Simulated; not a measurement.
# How the atoms sit in NbBr₄

NbBr₄, monoclinic, space group C2/m (No. 12); a = 12.560 Å, b = 7.096 Å, c = 8.838 Å and β = 131.4°. The picture shows the structure after relaxing cell and atoms with PBEsol.

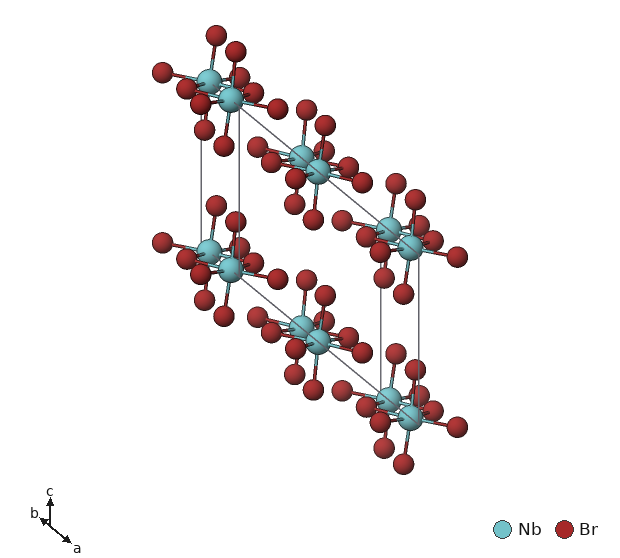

The frame is the conventional cell. Atoms beyond the cell are drawn where they complete the neighbours of those inside.

Each Nb has six Br neighbours, four at 2.46–2.55 Å and two at 2.67 Å, at the corners of a distorted octahedron. The NbBr₆ octahedra share edges with one another. The bonds drawn link the atoms into chains.

With 4 formula units in a cell of 591.2 Å³ the density is 4.63 g/cm³. The run says nothing on whether this crystal structure is the stable one.

Run time: 3.5 min on 1 thread of Arm Neoverse V2, shared host (cell relaxation, PBEsol, NbBr4, 10 atoms, k-mesh 5×5×4, cutoff 420 eV).
